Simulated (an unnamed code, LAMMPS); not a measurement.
**Charge trapping in a frame of ionic liquid ethylpyridinium formate from 400 K (176 atoms)**

Does an extra electron or hole in a frame of ionic liquid ethylpyridinium formate from 400 K (176 atoms) stay spread out, or do the atoms trap it?

Calculated with the unnamed code; Kohn-Sham DFT, PBE+D4, PAW (set soft_2), plane waves.

### 1. The starting structure

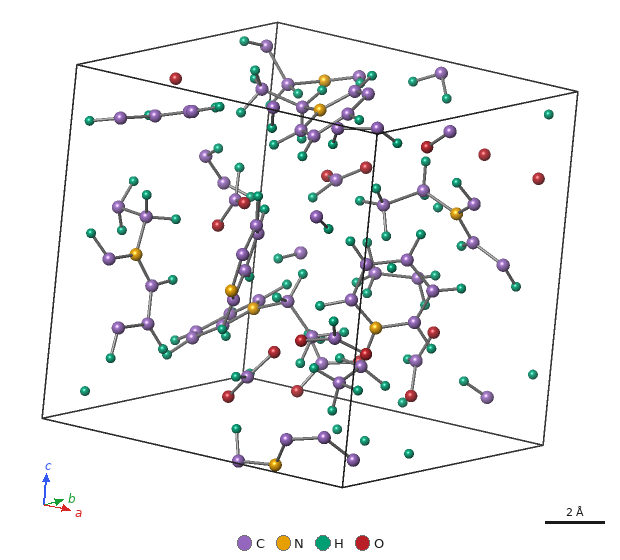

Start, viewed from a free direction; carbon purple, nitrogen orange, hydrogen teal, oxygen red. Bonds to atoms that aren't drawn are left out. Some periodic images of atoms are drawn too.

The cell holds 176 atoms: 64 C, 8 N, 88 H and 16 O. Cell: a = 12.355 Å, b = 12.355 Å, c = 12.355 Å, α = 90.0°, β = 90.0°, γ = 90.0°. 8 ethylpyridinium, 8 formate placed at random, at 1.08 g/cm³; overlaps pushed apart, then 10 ps at 700 K with MMFF94 bonds, angles, torsions, charges and radii (Halgren, J. Comput. Chem. 17, 490 (1996)) in harmonic and 12-6 forms; charges of ions scaled by 0.8. Snapshot after 30 ps at 400 K and fixed volume.

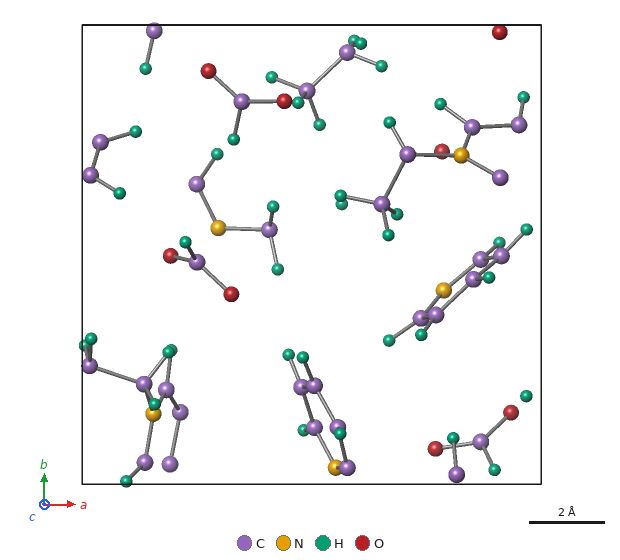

A slice 6 Å thick through the middle of the cell. Bonds to atoms that aren't drawn are left out.

Limits known from the start: The network of contacts between molecules at the start is that of the classical potential that made the cell, and needn't be the one that DFT or experiment would give. Sampling is at Γ alone, for a cell whose shortest periodic width is 12 Å. The liquid is relaxed first, so the results are those of a frozen frame at zero temperature.

### 2. Single point at the start

A single point comes first, to see the forces before anything moves.

The input, input.yaml:

```yaml
crystal:
  lattice:
    - [12.35495, 0.0, 0.0]
    - [0.0, 12.35495, 0.0]
    - [0.0, 0.0, 12.35495]
  atoms:
    - { symbol: C, position: [0.65314, 0.60983, 0.65792] }
    - { symbol: C, position: [0.70922, 0.71795, 0.69675] }
    - { symbol: "N", position: [0.82625, 0.71567, 0.65439] }
    - { symbol: C, position: [0.84979, 0.77702, 0.57011] }
    - { symbol: C, position: [0.95164, 0.78237, 0.52558] }
    - { symbol: C, position: [0.03995, 0.74448, 0.58453] }
    - { symbol: C, position: [0.01857, 0.67249, 0.66431] }
    - { symbol: C, position: [0.91109, 0.6674, 0.70395] }
    - { symbol: H, position: [0.66736, 0.54232, 0.71575] }
    - { symbol: H, position: [0.5634, 0.62789, 0.65047] }
    - { symbol: H, position: [0.68613, 0.58771, 0.57921] }
    - { symbol: H, position: [0.66995, 0.78762, 0.66863] }
    - { symbol: H, position: [0.71248, 0.71013, 0.78109] }
    - { symbol: H, position: [0.7808, 0.82779, 0.54127] }
    - { symbol: H, position: [0.96175, 0.84251, 0.4598] }
    - { symbol: H, position: [0.11684, 0.76781, 0.55722] }
    - { symbol: H, position: [0.08204, 0.63324, 0.70353] }
    - { symbol: H, position: [0.88435, 0.61008, 0.76648] }
    - { symbol: C, position: [0.47854, 0.58587, 0.25422] }
    - { symbol: C, position: [0.40797, 0.55399, 0.34416] }
    - { symbol: "N", position: [0.29699, 0.55764, 0.30136] }
    - { symbol: C, position: [0.24996, 0.6534, 0.30356] }
    - { symbol: C, position: [0.1536, 0.66479, 0.24582] }
    - { symbol: C, position: [0.10362, 0.57878, 0.19561] }
    - { symbol: C, position: [0.15456, 0.483, 0.20038] }
    - { symbol: C, position: [0.25691, 0.4712, 0.25558] }
    - { symbol: H, position: [0.56575, 0.60998, 0.28136] }
    - { symbol: H, position: [0.48253, 0.53213, 0.18663] }
    - { symbol: H, position: [0.45028, 0.67323, 0.23231] }
    - { symbol: H, position: [0.42626, 0.46762, 0.36922] }
    - { symbol: H, position: [0.41603, 0.60427, 0.41748] }
    - { symbol: H, position: [0.29439, 0.71883, 0.35018] }
    [... 138 atom lines left out ...]
    - { symbol: O, position: [0.5099, 0.35142, 0.2451] }
    - { symbol: H, position: [0.48889, 0.20186, 0.18915] }
    - { symbol: O, position: [0.32514, 0.41332, 0.6231] }
    - { symbol: C, position: [0.25033, 0.48324, 0.60873] }
    - { symbol: O, position: [0.19296, 0.49714, 0.52352] }
    - { symbol: H, position: [0.22516, 0.52685, 0.6901] }
kpoints:
  mp_grid: { grid: [1, 1, 1] }
hamiltonian:
  xc: pbe
  dispersion: d4
scf:
  occupations: { method: fermi_dirac, width: 0.05 }
output:
  forces: true
```

Run with:

```
$ dft run input.yaml --threads 4 --pin off --max-ram 8192MiB --backend cpu --events-out ev --progress --plain --runs-dir out
```

Numbers of over 12 decimals in the logs are rounded to 6 here.

What it wrote:

```text
[...]
Pseudopotentials: kind: paw
Pseudopotential: C, paw, valence charge 4, recommended cutoff 420 eV (normal), C.paw
Pseudopotential: N, paw, valence charge 5, recommended cutoff 420 eV (normal), N.paw
Pseudopotential: H, paw, valence charge 1, recommended cutoff 420 eV (normal), H.paw
Pseudopotential: O, paw, valence charge 6, recommended cutoff 420 eV (normal), O.paw
[... 5 lines on functional and potentials left out ...]
Crystal: 176 atoms, lattice volume = 1885.919 Å³
Basis set: ecut = 420 eV, 37073 PW (Γ), exchange–correlation on 180×180×180 points (8 copies of the dense FFT grid, shifted against one another)
Bands: 416, of which v1, the nominal top of the filled ones, is band 240 counted from 1 (239 counted from 0)
Symmetry: 1 space group operations
Space group: P1 (ITA 1), of the structure as read, at distance tolerance 1.2e-4 Å
k-points: 1
[... 9 lines on functional and potentials left out ...]
Initial density: superposition of atomic densities (neutral atoms: chi_scale 0, normalization atom), corrected by the library's trained network
Initial wavefunctions: pseudopotential atomic-orbital guess
[...]
SCF iter   1: F=—  HF=-29608.106725 eV  |F-HF|=—  |Δ(HF+E_count)|=         —  Δρ=8.17e-3  dr2=3.27e0  ethr=1.77e-3  ⟨swp⟩=5.0  Hψ=1706  notcnv=0  defer=152
preconditioner: auto → Resta (q_TF=auto, 2.172 Å⁻¹)  ε∞=2.4  [insulator: Δε(μ)=2.092 eV  Ē_g=15.527 eV  σ=0.050 eV  W_gap=1.00  n_scr=340 (ndim 8)  ℏωp=18.7 eV  f_vac=0.217  D(μ)=0.00/eV (n_scr^D=0)  ε∞_Penn≈2.4]
SCF iter   2: F=—  HF=-29607.149232 eV  |F-HF|=—  |Δ(HF+E_count)|=   9.57e-1  Δρ=4.43e-3  dr2=6.08e-1  ethr=6.81e-4  ⟨swp⟩=2.0  Hψ=516  notcnv=0  defer=162
SCF iter   3: F=—  HF=-29606.973124 eV  |F-HF|=—  |Δ(HF+E_count)|=   1.76e-1  Δρ=2.48e-3  dr2=1.98e-1  ethr=1.27e-4  ⟨swp⟩=2.0  Hψ=499  notcnv=0  defer=24
automatic band count: iteration 3 solves 278 bands in place of 416: the levels show a gap, and the empty bands left out lie too high to hold charge; the band table lists the bands solved (type scf.n_extra_bands for more)
SCF iter   4: F=—  HF=-29606.920909 eV  |F-HF|=—  |Δ(HF+E_count)|=   5.22e-2  Δρ=1.49e-3  dr2=4.64e-2  ethr=4.12e-5  ⟨swp⟩=3.0  Hψ=567  notcnv=0  defer=22
SCF iter   5: F=—  HF=-29606.914147 eV  |F-HF|=—  |Δ(HF+E_count)|=   6.76e-3  Δρ=7.83e-4  dr2=1.11e-2  ethr=9.66e-6  ⟨swp⟩=3.0  Hψ=495  notcnv=0  defer=22
[...]
SCF iter  10: F=—  HF=-29606.916294 eV  |F-HF|=—  |Δ(HF+E_count)|=   3.19e-7  Δρ=6.46e-6  dr2=6.99e-7  ethr=2.37e-9  ⟨swp⟩=3.0  Hψ=493  notcnv=0  defer=22
SCF iter  11: F=-29606.916295 eV  HF=-29606.916295 eV  |F-HF|=5.99e-8  |Δ(HF+E_count)|=   5.31e-7  Δρ=2.28e-6  dr2=9.78e-8  ethr=2.08e-11  ⟨swp⟩=3.0  Hψ=1026  notcnv=0
SCF 1 converged in 11 iterations: F = -29606.916295 eV  dr2 = 9.78e-8
[...]
SCF converged after 11 iterations
Free energy (F): -29606.916295 eV
Harris-Foulkes:  -29606.916295 eV  (|F-HF|=5.99e-8)
Internal energy: -29606.916250 eV  (E = F + TS)
E sigma→0 (E₀):  -29606.916272 eV
Entropy (-TS):   -0.000045 eV (-0.000 meV/atom)
Fermi energy:    1.300313 eV
--- Per-component energies (eV) ---
[...]
Σ components = -29606.916295   (vs F -29606.916295, Δ=0.00e0)
--- Forces (eV/Å), atoms counted from 1 ---
  atom   1  C     -0.71940801     1.05974850     0.26910598
  atom   2  C      1.43206926    -3.65404653    -1.22054245
  atom   3  N      0.03598778     0.88157702     1.14926025
  atom   4  C     -1.59010591     1.25851020    -1.74147073
[...]
atom 176  H      0.26004249    -0.10211771    -1.30147213
  max |Σ_I F_I| component: 1.70e-4 eV/Å
```

Wall time 22 s (4 threads of Arm Neoverse V1, shared host); peak memory 2.5 GiB; 86 s of CPU time.

The r.m.s. force at the start is 1.1 eV/Å.

### 3. Relaxation

The atoms are relaxed in the fixed cell, aiming at the force tolerance of the input.

The input, input.yaml:

```yaml
crystal:
  lattice:
    - [12.35495, 0.0, 0.0]
    - [0.0, 12.35495, 0.0]
    - [0.0, 0.0, 12.35495]
  atoms:
    [... the 176 atom lines of step 2 ...]
kpoints:
  mp_grid: { grid: [1, 1, 1] }
hamiltonian:
  xc: pbe
  dispersion: d4
scf:
  occupations: { method: fermi_dirac, width: 0.05 }
output:
  forces: true
relax:
  f_tol: 0.06
  max_steps: 150
```

What it wrote:

```text
[...]
Crystal: 176 atoms, lattice volume = 1885.919 Å³
Basis set: ecut = 420 eV, 37073 PW (Γ), exchange–correlation on 180×180×180 points (8 copies of the dense FFT grid, shifted against one another)
Bands: 416, of which v1, the nominal top of the filled ones, is band 240 counted from 1 (239 counted from 0)
Symmetry: 1 space group operations
[...]
k-points: 1
[...]
SCF iter   1: F=—  HF=-29608.106725 eV  |F-HF|=—  |Δ(HF+E_count)|=         —  Δρ=8.17e-3  dr2=3.27e0  ethr=1.77e-3  ⟨swp⟩=5.0  Hψ=1706  notcnv=0  defer=152
[...]
SCF iter   7: F=—  HF=-29606.916248 eV  |F-HF|=—  |Δ(HF+E_count)|=   3.83e-4  Δρ=9.90e-5  dr2=2.09e-4  ethr=1.90e-7  ⟨swp⟩=2.0  Hψ=486  notcnv=0  defer=160
SCF iter   8: F=-29606.916286 eV  HF=-29606.916283 eV  |F-HF|=3.43e-6  |Δ(HF+E_count)|=   3.48e-5  Δρ=3.46e-5  dr2=2.21e-5  ethr=1.87e-8  ⟨swp⟩=2.0  Hψ=1147  notcnv=0
SCF 1 converged in 8 iterations: F = -29606.916286 eV  dr2 = 2.21e-5
[...]
relax step   1: F+E_penalty+E_count = -29606.91628607 eV  Δ(F+E_penalty+E_count) = +0.000e0 eV  max|allowed force component| = 4.426e0 eV/Å  Δτ_max = 0.0000 Å  (8 SCF iters, dr2 threshold 9.00e-5 eV, accepted)
[...]
relax step   2: F+E_penalty+E_count = -29611.62036768 eV  Δ(F+E_penalty+E_count) = -4.704e0 eV  max|allowed force component| = 3.677e0 eV/Å  Δτ_max = 0.1950 Å  (7 SCF iters, dr2 threshold 1.00e-4 eV, accepted)
[...]
relax step   3: F+E_penalty+E_count = -29613.02948807 eV  Δ(F+E_penalty+E_count) = -1.409e0 eV  max|allowed force component| = 3.242e0 eV/Å  Δτ_max = 0.2000 Å  (7 SCF iters, dr2 threshold 1.00e-4 eV, accepted)
relax step   4: F+E_penalty+E_count = -29614.68804808 eV  Δ(F+E_penalty+E_count) = -1.659e0 eV  max|allowed force component| = 2.315e0 eV/Å  Δτ_max = 0.1962 Å  (7 SCF iters, dr2 threshold 1.00e-4 eV, accepted)
relax step   5: F+E_penalty+E_count = -29615.33980499 eV  Δ(F+E_penalty+E_count) = -6.518e-1 eV  max|allowed force component| = 1.745e0 eV/Å  Δτ_max = 0.2000 Å  (7 SCF iters, dr2 threshold 1.00e-4 eV, accepted)
relax step   6: F+E_penalty+E_count = -29615.94184392 eV  Δ(F+E_penalty+E_count) = -6.020e-1 eV  max|allowed force component| = 9.518e-1 eV/Å  Δτ_max = 0.2000 Å  (7 SCF iters, dr2 threshold 1.00e-4 eV, accepted)
relax step   7: F+E_penalty+E_count = -29616.31811092 eV  Δ(F+E_penalty+E_count) = -3.763e-1 eV  max|allowed force component| = 5.477e-1 eV/Å  Δτ_max = 0.2000 Å  (7 SCF iters, dr2 threshold 1.00e-4 eV, accepted)
relax step   8: F+E_penalty+E_count = -29616.56515911 eV  Δ(F+E_penalty+E_count) = -2.470e-1 eV  max|allowed force component| = 3.695e-1 eV/Å  Δτ_max = 0.2000 Å  (7 SCF iters, dr2 threshold 8.93e-5 eV, accepted)
relax step   9: F+E_penalty+E_count = -29616.70202463 eV  Δ(F+E_penalty+E_count) = -1.369e-1 eV  max|allowed force component| = 6.161e-1 eV/Å  Δτ_max = 0.1908 Å  (7 SCF iters, dr2 threshold 4.52e-5 eV, accepted)
relax step  10: F+E_penalty+E_count = -29615.38497300 eV  Δ(F+E_penalty+E_count) = +1.317e0 eV  max|allowed force component| = 3.162e0 eV/Å  Δτ_max = 0.1943 Å  (7 SCF iters, dr2 threshold 1.00e-4 eV, rejected (line search))
relax step  11: F+E_penalty+E_count = -29616.82454238 eV  Δ(F+E_penalty+E_count) = -1.225e-1 eV  max|allowed force component| = 3.865e-1 eV/Å  Δτ_max = 0.0972 Å  (10 SCF iters, accepted)
relax step  12: F+E_penalty+E_count = -29616.90449269 eV  Δ(F+E_penalty+E_count) = -7.995e-2 eV  max|allowed force component| = 3.202e-1 eV/Å  Δτ_max = 0.0976 Å  (6 SCF iters, dr2 threshold 5.88e-5 eV, accepted)
relax step  13: F+E_penalty+E_count = -29616.89962142 eV  Δ(F+E_penalty+E_count) = +4.871e-3 eV  max|allowed force component| = 1.107e0 eV/Å  Δτ_max = 0.1464 Å  (7 SCF iters, dr2 threshold 4.03e-5 eV, rejected (line search))
relax step  14: F+E_penalty+E_count = -29616.96360233 eV  Δ(F+E_penalty+E_count) = -5.911e-2 eV  max|allowed force component| = 4.238e-1 eV/Å  Δτ_max = 0.0732 Å  (10 SCF iters, accepted)
relax step  15: F+E_penalty+E_count = -29617.01471991 eV  Δ(F+E_penalty+E_count) = -5.112e-2 eV  max|allowed force component| = 5.556e-1 eV/Å  Δτ_max = 0.0724 Å  (6 SCF iters, dr2 threshold 1.00e-4 eV, accepted)
relax step  16: F+E_penalty+E_count = -29617.07553027 eV  Δ(F+E_penalty+E_count) = -6.081e-2 eV  max|allowed force component| = 7.133e-1 eV/Å  Δτ_max = 0.1075 Å  (6 SCF iters, dr2 threshold 1.00e-4 eV, accepted)
relax step  17: F+E_penalty+E_count = -29617.08292863 eV  Δ(F+E_penalty+E_count) = -7.398e-3 eV  max|allowed force component| = 1.175e0 eV/Å  Δτ_max = 0.1665 Å  (6 SCF iters, dr2 threshold 1.00e-4 eV, accepted)
relax step  18: F+E_penalty+E_count = -29617.27780726 eV  Δ(F+E_penalty+E_count) = -1.949e-1 eV  max|allowed force component| = 2.172e-1 eV/Å  Δτ_max = 0.2000 Å  (7 SCF iters, dr2 threshold 1.00e-4 eV, accepted)
relax step  19: F+E_penalty+E_count = -29617.35290764 eV  Δ(F+E_penalty+E_count) = -7.510e-2 eV  max|allowed force component| = 1.604e-1 eV/Å  Δτ_max = 0.2000 Å  (11 SCF iters, accepted)
[...]
relax step  81: F+E_penalty+E_count = -29617.94810182 eV  Δ(F+E_penalty+E_count) = +3.893e-4 eV  max|allowed force component| = 4.292e-1 eV/Å  Δτ_max = 0.1130 Å  (6 SCF iters, dr2 threshold 8.93e-5 eV, rejected (line search))
relax step  82: F+E_penalty+E_count = -29617.95126964 eV  Δ(F+E_penalty+E_count) = -2.779e-3 eV  max|allowed force component| = 2.451e-1 eV/Å  Δτ_max = 0.0554 Å  (9 SCF iters, accepted)
[...]
relax step  88: F+E_penalty+E_count = -29617.97020672 eV  Δ(F+E_penalty+E_count) = +5.222e-4 eV  max|allowed force component| = 2.348e-1 eV/Å  Δτ_max = 0.1417 Å  (7 SCF iters, dr2 threshold 9.58e-6 eV, rejected (line search))
relax step  89: F+E_penalty+E_count = -29617.97563862 eV  Δ(F+E_penalty+E_count) = -4.910e-3 eV  max|allowed force component| = 1.007e-1 eV/Å  Δτ_max = 0.0692 Å  (9 SCF iters, accepted)
relax step  90: F+E_penalty+E_count = -29617.96755358 eV  Δ(F+E_penalty+E_count) = +8.085e-3 eV  max|allowed force component| = 3.733e-1 eV/Å  Δτ_max = 0.0967 Å  (7 SCF iters, dr2 threshold 4.40e-6 eV, rejected (line search))
relax step  91: F+E_penalty+E_count = -29617.97978382 eV  Δ(F+E_penalty+E_count) = -4.145e-3 eV  max|allowed force component| = 1.339e-1 eV/Å  Δτ_max = 0.0464 Å  (9 SCF iters, accepted)
[...]
relax step  94: F+E_penalty+E_count = -29617.98705430 eV  Δ(F+E_penalty+E_count) = -1.514e-3 eV  max|allowed force component| = 3.014e-1 eV/Å  Δτ_max = 0.0926 Å  (7 SCF iters, dr2 threshold 1.39e-5 eV, accepted)
relax step  95: F+E_penalty+E_count = -29617.98839468 eV  Δ(F+E_penalty+E_count) = -1.340e-3 eV  max|allowed force component| = 2.489e-1 eV/Å  Δτ_max = 0.0078 Å  (4 SCF iters, dr2 threshold 8.05e-5 eV, accepted)
relax step  96: F+E_penalty+E_count = -29617.95202250 eV  Δ(F+E_penalty+E_count) = +3.637e-2 eV  max|allowed force component| = 3.438e-1 eV/Å  Δτ_max = 0.2000 Å  (7 SCF iters, dr2 threshold 4.23e-5 eV, rejected (line search))
relax step  97: F+E_penalty+E_count = -29617.99241327 eV  Δ(F+E_penalty+E_count) = -4.019e-3 eV  max|allowed force component| = 1.255e-1 eV/Å  Δτ_max = 0.0516 Å  (10 SCF iters, accepted)
relax step  98: F+E_penalty+E_count = -29617.98464246 eV  Δ(F+E_penalty+E_count) = +7.771e-3 eV  max|allowed force component| = 3.944e-1 eV/Å  Δτ_max = 0.0738 Å  (7 SCF iters, dr2 threshold 4.00e-6 eV, rejected (line search))
relax step  99: F+E_penalty+E_count = -29617.99506297 eV  Δ(F+E_penalty+E_count) = -2.650e-3 eV  max|allowed force component| = 8.283e-2 eV/Å  Δτ_max = 0.0362 Å  (9 SCF iters, accepted)
relax step 100: F+E_penalty+E_count = -29617.99613891 eV  Δ(F+E_penalty+E_count) = -1.076e-3 eV  max|allowed force component| = 1.170e-1 eV/Å  Δτ_max = 0.0342 Å  (9 SCF iters, accepted)
relax step 101: F+E_penalty+E_count = -29617.99715954 eV  Δ(F+E_penalty+E_count) = -1.021e-3 eV  max|allowed force component| = 1.718e-1 eV/Å  Δτ_max = 0.0617 Å  (7 SCF iters, dr2 threshold 5.97e-6 eV, accepted)
relax step 102: F+E_penalty+E_count = -29617.99823230 eV  Δ(F+E_penalty+E_count) = -1.073e-3 eV  max|allowed force component| = 1.925e-1 eV/Å  Δτ_max = 0.0239 Å  (5 SCF iters, dr2 threshold 2.95e-5 eV, accepted)
relax step 103: F+E_penalty+E_count = -29617.99905980 eV  Δ(F+E_penalty+E_count) = -8.275e-4 eV  max|allowed force component| = 1.767e-1 eV/Å  Δτ_max = 0.0102 Å  (4 SCF iters, dr2 threshold 3.71e-5 eV, accepted)
relax step 104: F+E_penalty+E_count = -29617.96322049 eV  Δ(F+E_penalty+E_count) = +3.584e-2 eV  max|allowed force component| = 2.468e-1 eV/Å  Δτ_max = 0.1923 Å  (7 SCF iters, dr2 threshold 2.63e-5 eV, rejected (line search))
relax step 105: F+E_penalty+E_count = -29618.00095437 eV  Δ(F+E_penalty+E_count) = -1.895e-3 eV  max|allowed force component| = 1.367e-1 eV/Å  Δτ_max = 0.0736 Å  (9 SCF iters, accepted)
relax step 106: F+E_penalty+E_count = -29618.00082430 eV  Δ(F+E_penalty+E_count) = +1.301e-4 eV  max|allowed force component| = 1.421e-1 eV/Å  Δτ_max = 0.0448 Å  (6 SCF iters, dr2 threshold 1.12e-5 eV, rejected (line search))
relax step 107: F+E_penalty+E_count = -29618.00207351 eV  Δ(F+E_penalty+E_count) = -1.119e-3 eV  max|allowed force component| = 1.030e-1 eV/Å  Δτ_max = 0.0219 Å  (8 SCF iters, accepted)
relax step 108: F+E_penalty+E_count = -29618.00305378 eV  Δ(F+E_penalty+E_count) = -9.803e-4 eV  max|allowed force component| = 9.190e-2 eV/Å  Δτ_max = 0.0487 Å  (6 SCF iters, dr2 threshold 6.02e-6 eV, accepted)
relax step 109: F+E_penalty+E_count = -29618.00340636 eV  Δ(F+E_penalty+E_count) = -3.526e-4 eV  max|allowed force component| = 1.425e-1 eV/Å  Δτ_max = 0.0731 Å  (7 SCF iters, dr2 threshold 4.80e-6 eV, accepted)
relax step 110: F+E_penalty+E_count = -29618.00445519 eV  Δ(F+E_penalty+E_count) = -1.049e-3 eV  max|allowed force component| = 5.082e-2 eV/Å  Δτ_max = 0.0086 Å  (4 SCF iters, dr2 threshold 1.62e-5 eV, accepted)
[...]
relax step 111: F+E_penalty+E_count = -29618.00445980 eV  Δ(F+E_penalty+E_count) = -4.608e-6 eV  max|allowed force component| = 5.094e-2 eV/Å  Δτ_max = 0.0000 Å  (5 SCF iters, accepted)
SCF converged after 5 iterations
Free energy (F): -29618.004460 eV
[...]
Internal energy: -29618.004460 eV  (E = F + TS)
E sigma→0 (E₀):  -29618.004460 eV
Entropy (-TS):   -0.000000 eV (-0.000 meV/atom)
Fermi energy:    1.157539 eV
[...]
Σ components = -29618.004460   (vs F -29618.004460, Δ=0.00e0)
--- Forces (eV/Å), atoms counted from 1 ---
  atom   1  C      0.00346629    -0.00196441     0.00193026
  atom   2  C     -0.00514863     0.00303249    -0.00327789
  atom   3  N     -0.00570887     0.00188543     0.00727523
  atom   4  C     -0.00717805    -0.01148149    -0.00264445
[...]
atom 176  H     -0.00066506    -0.00406593    -0.00080626
  max |Σ_I F_I| component: 8.18e-5 eV/Å
--- Relaxed structure (111 steps of the walk, 91 accepted, 0 SCFs on fresh bases) ---
  F+E_penalty+E_count = -29618.00445980 eV   max|allowed force component| = 5.094e-2 eV/Å
  atoms:
    - { symbol: C, position: [0.666142, 0.589899, 0.590711] }
    - { symbol: C, position: [0.711937, 0.671338, 0.670894] }
    - { symbol: N, position: [0.825719, 0.700421, 0.645931] }
    - { symbol: C, position: [0.844796, 0.778639, 0.571745] }
[...]
- { symbol: H, position: [0.233535, 0.530584, 0.651211] }
```

Run time: 33 min. Hardware: 4 threads; peak memory 2.5 GiB; 2.1 h of CPU time.

The relaxation converged after 111 steps, 11.1 eV below its start, with a largest force component of 0.051 eV/Å.

(Continued in part 2 of 4.)

[Logs are printed without paths, hosts, clocks, repeated set-up lines and the standing remarks that a program may print on its own settings, such as how far it seeks lower states.]

[Hosts, paths, dates, database ids (printed as entryN), source tags and the programs' standing remarks are cut or masked in the printed files.]

[The MMFF94 radii named for the starting cell were scaled by 0.96; in molecules described by MMFF94, hydrogen bound to N, O or S took a small fixed 12-6 site in their place.]
